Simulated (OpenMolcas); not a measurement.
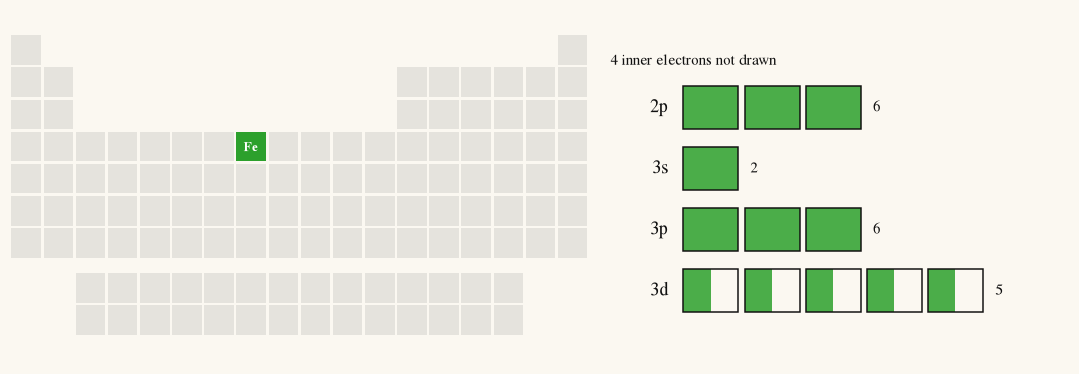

Left, the place of iron in the periodic table; right, the outer shells of the leading configuration of the lowest level: a box for each of the 2l + 1 orbitals, shaded by the share of the shell that is filled, with the electron count at the right.

## Fe³⁺: multiconfigurational calculation (part 1 of 2)

- system: Fe³⁺, among 8 point charges of −1.6 e at 1.81 Å, cube (Oh), whose field is part of the energies.
- method: state-averaged CASSCF, active space 5 electrons in the shell 3d, basis ANO-RCC-VDZP, DKH2 scalar Hamiltonian, spin-orbit coupling by RASSI with atomic mean-field integrals (OpenMolcas)

## Input
```
&GATEWAY
Coord
1

Fe 0.0 0.0 0.0
Basis=ANO-RCC-VDZP
Group=XYZ
NoMove
AngMom=0.0 0.0 0.0
AMFI
XField
4 Angstrom 0
1.045004 1.045004 1.045004 -1.600000
1.045004 1.045004 -1.045004 -1.600000
1.045004 -1.045004 1.045004 -1.600000
1.045004 -1.045004 -1.045004 -1.600000
&SEWARD
&RASSCF
FileOrb=start.orb
Symmetry=1
Spin=6
nActEl=5 0 0
Inactive=3 6
Ras2=5 0
CIRoot=1 1 1
SDav=1
CIMx=300
Iter=120 100
PrWF=0.3
OrbListing=Nothing
MaxOrb=0
>>> COPY $Project.JobIph JOB001
&RASSCF
FileOrb=start.orb
Symmetry=1
Spin=4
nActEl=5 0 0
Inactive=3 6
Ras2=5 0
CIRoot=24 24 1
SDav=24
CIMx=300
Iter=120 100
PrWF=0.3
OrbListing=Nothing
MaxOrb=0
>>> COPY $Project.JobIph JOB002
&RASSCF
FileOrb=start.orb
Symmetry=1
Spin=2
nActEl=5 0 0
Inactive=3 6
Ras2=5 0
CIRoot=75 75 1
SDav=75
CIMx=300
Iter=120 100
PrWF=0.3
OrbListing=Nothing
MaxOrb=0
>>> COPY $Project.JobIph JOB003
&RASSI
NrOfJobIphs=3 1 24 75
1
1 2 3 4 5 6 7 8 9 10 11 12 13 14 15 16 17 18 19 20 21 22 23 24
1 2 3 4 5 6 7 8 9 10 11 12 13 14 15 16 17 18 19 20 21 22 23 24 25 26 27
28 29 30 31 32 33 34 35 36 37 38 39 40 41 42 43 44 45 46 47 48 49 50 51
52 53 54 55 56 57 58 59 60 61 62 63 64 65 66 67 68 69 70 71 72 73 74 75
IphNames
JOB001
JOB002
JOB003
EJob
SpinOrbit
DIPRint=1.0
SOCoupling=1000.0
Subsets=2
Property=9
'ANGMOM' 1 'ANGMOM' 2 'ANGMOM' 3 'MLTPL  1' 1 'MLTPL  1' 2 'MLTPL  1' 3
'AMFI' 1 'AMFI' 2 'AMFI' 3
SOProperty=3
'ANGMOM' 1 'ANGMOM' 2 'ANGMOM' 3
```

The file start.orb holds starting orbitals from an earlier step. A driver script formed the levels outside the program, from RASSI's spin-orbit matrix and the active-space energies, averaged over the components of each term or state.

Run as:
```bash
OMP_NUM_THREADS=1 MOLCAS_MEM=1689 MOLCAS_PROJECT=a pymolcas a.inp > a.log  # once for each step of the input, in one work folder
```

## Log (extracts)
```
--- SEWARD ---
Basis set label: FE.ANO-RCC...5S4P2D1F.

      Electronic valence basis set:
      ------------------
      Associated Effective Charge  26.000000 au
      Associated Actual Charge     26.000000 au
      Nuclear Model: Point charge

      Shell  nPrim  nBasis  Cartesian Spherical Contaminant
         s      21       5        X
         p      15       4        X
         d      10       2                 X
         f       6       1                 X
                  Relativistic Douglas-Kroll-Hess integrals:
                    - DKH order of Hamiltonian: 2
                    - DKH order of Properties : 0
                  Atomic mean-field integrals
--- RASSCF ---
Wave function specifications:
      -----------------------------

      Number of closed shell electrons          18
      Number of electrons in active shells       5
      Max number of holes in RAS1 space          0
      Max nr of electrons in RAS3 space          0
      Number of inactive orbitals                9
      Number of active orbitals                  5
      Number of secondary orbitals              20
      Spin quantum number                      2.5
      State symmetry                             1
Orbital specifications:
      -----------------------

      Symmetry species                           1   2
                                                ag  au
      Frozen orbitals                            0   0
      Inactive orbitals                          3   6
      Active orbitals                            5   0
      RAS1 orbitals                              0   0
      RAS2 orbitals                              5   0
      RAS3 orbitals                              0   0
      Secondary orbitals                         7  13
      Deleted orbitals                           0   0
      Number of basis functions                 15  19
      Number of CSFs                             1
      Number of root(s) required                 1
      Iter CI   SX   CI       RASSCF       Energy    max ROT     max BLB   max BLB  Level Ln srch  Step   QN
          iter iter root      energy       change     param      element    value   shift minimum  type update
 Nr of preliminary CI iterations:   1
      Total energies have been shifted. Add                -1000.00 au
        1   1    6    1  -280.44175421    0.00E+00  -1.58E-01*   4  10 2 -3.82E-01*  0.45   0.00    SX    NO
        2   1    6    1  -280.69335913   -2.52E-01* -1.96E-02    5  11 2  2.12E-01*  0.77   0.00    SX    NO
        3   1    5    1  -280.70791632   -1.46E-02* -1.04E-02    7  14 1  2.12E-02*  0.70   0.00    SX    NO
        4   1    5    1  -280.70877695   -8.61E-04* -1.16E-03    5  11 2  1.31E-02*  0.72   0.00    SX    NO
        5   1    4    1  -280.70884423   -6.73E-05*  9.82E-04    7  14 1  1.71E-03*  0.72   1.11    QN   YES
        6   1    4    1  -280.70885078   -6.55E-06*  1.18E-04    5  12 1  2.01E-04*  0.72   1.10    QN   YES
        7   1    4    1  -280.70885086   -8.28E-08*  2.45E-05    6  13 1 -4.13E-05   0.72   1.10    QN   YES
        8   1    3    1  -280.70885087   -3.84E-09   1.24E-05    6  13 1 -1.59E-05   0.72   1.37    QN   YES
      Convergence after  8 iterations
        9   1    3    1  -280.70885087   -4.47E-10   1.24E-05    5   8 2  2.20E-06   0.72   1.37    QN   YES
      Natural orbitals and occupation numbers for root  1
      sym 1:   1.000000   1.000000   1.000000   1.000000   1.000000
::    RASSCF root number  1 Total energy:  -1280.70885087
--- RASSCF ---
Wave function specifications:
      -----------------------------

      Number of closed shell electrons          18
      Number of electrons in active shells       5
      Max number of holes in RAS1 space          0
      Max nr of electrons in RAS3 space          0
      Number of inactive orbitals                9
      Number of active orbitals                  5
      Number of secondary orbitals              20
      Spin quantum number                      1.5
      State symmetry                             1
Orbital specifications:
      -----------------------

      Symmetry species                           1   2
                                                ag  au
      Frozen orbitals                            0   0
      Inactive orbitals                          3   6
      Active orbitals                            5   0
      RAS1 orbitals                              0   0
      RAS2 orbitals                              5   0
      RAS3 orbitals                              0   0
      Secondary orbitals                         7  13
      Deleted orbitals                           0   0
      Number of basis functions                 15  19
      Number of CSFs                            24
      Number of root(s) required                24
      Iter CI   SX   CI       RASSCF       Energy    max ROT     max BLB   max BLB  Level Ln srch  Step   QN
          iter iter root      energy       change     param      element    value   shift minimum  type update
 Nr of preliminary CI iterations:   1
      Total energies have been shifted. Add                -1000.00 au
        1   1    3    0  -280.49253357    0.00E+00   1.25E-02    4  11 1 -2.38E-02*  0.72   0.00    SX    NO
        2   1    5    0  -280.49400786   -1.47E-03* -1.54E-03    6  10 2 -1.75E-02*  0.69   0.00    SX    NO
        3   1    4    0  -280.49412742   -1.20E-04*  1.03E-03    6  13 1 -1.92E-03*  0.70   0.00    SX    NO
        4   1    4    0  -280.49413848   -1.11E-05* -1.70E-04    6  10 2 -1.39E-03*  0.70   0.00    SX    NO
        5   1    4    0  -280.49413958   -1.10E-06*  1.55E-04    6  10 2 -2.35E-04*  0.70   1.36    QN   YES
        6   1    3    0  -280.49413971   -1.29E-07* -1.15E-05    5  12 1  2.43E-05   0.70   0.96    QN   YES
        7   1    3    0  -280.49413971   -1.01E-09   2.40E-06    6  10 2  4.95E-06   0.70   1.08    QN   YES
      Convergence after  7 iterations
        8   1    3    0  -280.49413971   -6.41E-11   2.40E-06    8  15 1 -1.82E-06   0.70   1.08    QN   YES
      Natural orbitals and occupation numbers for root  1
      sym 1:   0.382833   0.985749   1.145276   0.859057   1.627085
      Natural orbitals and occupation numbers for root  2
      sym 1:   0.995781   0.756616   1.531660   0.474520   1.241424
      Natural orbitals and occupation numbers for root  3
      sym 1:   0.767005   0.468834   1.543427   0.991177   1.229557
::    RASSCF root number  1 Total energy:  -1280.54840303
::    RASSCF root number  2 Total energy:  -1280.54840303
::    RASSCF root number  3 Total energy:  -1280.54840303
::    RASSCF root number  4 Total energy:  -1280.54015746
::    RASSCF root number  5 Total energy:  -1280.54011123
::    RASSCF root number  6 Total energy:  -1280.54011123
::    RASSCF root number  7 Total energy:  -1280.54011123
::    RASSCF root number  8 Total energy:  -1280.53957764
::    RASSCF root number  9 Total energy:  -1280.53957764
::    RASSCF root number 10 Total energy:  -1280.50477495
::    RASSCF root number 11 Total energy:  -1280.50477495
::    RASSCF root number 12 Total energy:  -1280.50477495
::    RASSCF root number 13 Total energy:  -1280.50006382
::    RASSCF root number 14 Total energy:  -1280.50006382
::    RASSCF root number 15 Total energy:  -1280.50006382
::    RASSCF root number 16 Total energy:  -1280.49906346
::    RASSCF root number 17 Total energy:  -1280.49906346
::    RASSCF root number 18 Total energy:  -1280.43019747
::    RASSCF root number 19 Total energy:  -1280.42208655
::    RASSCF root number 20 Total energy:  -1280.42208655
::    RASSCF root number 21 Total energy:  -1280.42208655
::    RASSCF root number 22 Total energy:  -1280.42179902
::    RASSCF root number 23 Total energy:  -1280.42179902
::    RASSCF root number 24 Total energy:  -1280.42179902
--- RASSCF ---
Wave function specifications:
      -----------------------------

      Number of closed shell electrons          18
      Number of electrons in active shells       5
      Max number of holes in RAS1 space          0
      Max nr of electrons in RAS3 space          0
      Number of inactive orbitals                9
      Number of active orbitals                  5
      Number of secondary orbitals              20
      Spin quantum number                      0.5
      State symmetry                             1
Orbital specifications:
      -----------------------

      Symmetry species                           1   2
                                                ag  au
      Frozen orbitals                            0   0
      Inactive orbitals                          3   6
      Active orbitals                            5   0
      RAS1 orbitals                              0   0
      RAS2 orbitals                              5   0
      RAS3 orbitals                              0   0
      Secondary orbitals                         7  13
      Deleted orbitals                           0   0
      Number of basis functions                 15  19
      Number of CSFs                            75
      Number of root(s) required                75
      Iter CI   SX   CI       RASSCF       Energy    max ROT     max BLB   max BLB  Level Ln srch  Step   QN
          iter iter root      energy       change     param      element    value   shift minimum  type update
 Nr of preliminary CI iterations:   1
      Total energies have been shifted. Add                -1000.00 au
        1   1    3    0  -280.36628043    0.00E+00   7.46E-03    6  13 1 -1.39E-02*  0.69   0.00    SX    NO
        2   1    5    0  -280.36681562   -5.35E-04*  9.51E-04    6  10 2 -1.08E-02*  0.68   0.00    SX    NO
        3   1    4    0  -280.36685943   -4.38E-05* -6.08E-04    6  13 1 -1.13E-03*  0.68   0.00    SX    NO
        4   1    4    0  -280.36686341   -3.97E-06*  7.87E-05    6  10 2 -8.60E-04*  0.68   0.00    SX    NO
        5   1    4    0  -280.36686379   -3.83E-07*  8.29E-05    6  10 2 -1.25E-04*  0.68   1.31    QN   YES
        6   1    3    0  -280.36686383   -4.30E-08*  5.20E-06    4  11 1  1.09E-05   0.68   0.96    QN   YES
        7   1    3    0  -280.36686383   -2.51E-10   1.01E-06    6  13 1 -1.90E-06   0.68   1.07    QN   YES
      Convergence after  7 iterations
        8   1    3    0  -280.36686383   -1.00E-11   1.01E-06    6  13 1 -8.00E-07   0.68   1.07    QN   YES
      Natural orbitals and occupation numbers for root  1
      sym 1:   0.377454   0.390100   0.976530   1.604534   1.651383
      Natural orbitals and occupation numbers for root  2
      sym 1:   0.383532   0.402999   0.964366   1.596187   1.652916
      Natural orbitals and occupation numbers for root  3
      sym 1:   0.993737   0.373226   1.640585   0.366552   1.625899
::    RASSCF root number  1 Total energy:  -1280.47938770
::    RASSCF root number  2 Total energy:  -1280.47938770
::    RASSCF root number  3 Total energy:  -1280.47938770
::    RASSCF root number  4 Total energy:  -1280.47387734
::    RASSCF root number  5 Total energy:  -1280.47387734
::    RASSCF root number  6 Total energy:  -1280.47387734
::    RASSCF root number  7 Total energy:  -1280.47341589
::    RASSCF root number  8 Total energy:  -1280.47024559
::    RASSCF root number  9 Total energy:  -1280.47024559
::    RASSCF root number 10 Total energy:  -1280.47024559
::    RASSCF root number 11 Total energy:  -1280.46865347
::    RASSCF root number 12 Total energy:  -1280.46831671
::    RASSCF root number 13 Total energy:  -1280.46831671
::    RASSCF root number 14 Total energy:  -1280.44803891
::    RASSCF root number 15 Total energy:  -1280.44803891
::    RASSCF root number 16 Total energy:  -1280.44803891
::    RASSCF root number 17 Total energy:  -1280.43881093
::    RASSCF root number 18 Total energy:  -1280.43881093
::    RASSCF root number 19 Total energy:  -1280.43213867
::    RASSCF root number 20 Total energy:  -1280.43213867
::    RASSCF root number 21 Total energy:  -1280.43213867
::    RASSCF root number 22 Total energy:  -1280.42437159
::    RASSCF root number 23 Total energy:  -1280.42437159
::    RASSCF root number 24 Total energy:  -1280.42437159
::    RASSCF root number 25 Total energy:  -1280.42428184
::    RASSCF root number 26 Total energy:  -1280.41497222
::    RASSCF root number 27 Total energy:  -1280.41497222
::    RASSCF root number 28 Total energy:  -1280.41497222
::    RASSCF root number 29 Total energy:  -1280.41229260
::    RASSCF root number 30 Total energy:  -1280.41229260
```

(Continued in part 2.) Outcome of the run: converged.

Timing: the OpenMolcas run behind this took 23 s (wall time) on one thread of Arm Neoverse V1. The host was shared, so the time is rough.
